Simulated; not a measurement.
# CdAu: crystal structure

CdAu, cubic, space group Pm3̄m (No. 221); a = 3.317 Å. The picture shows the structure after relaxing cell and atoms with PBEsol.

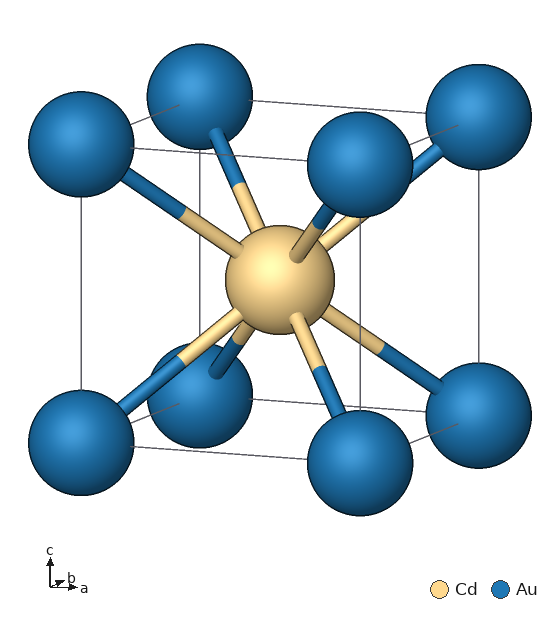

The frame is the conventional cell.

Around each Cd lie eight Au, at the corners of a regular cube, 2.87 Å away. Around each Au lie eight Cd, at the corners of a regular cube, 2.87 Å away.

With 1 formula unit in a cell of 36.5 Å³ the density is 14.07 g/cm³.

Run time: 2 s on 4 threads of Arm Neoverse V2, shared host (cell relaxation, PBEsol, CdAu, 2 atoms, k-mesh 12×12×12, cutoff 420 eV).
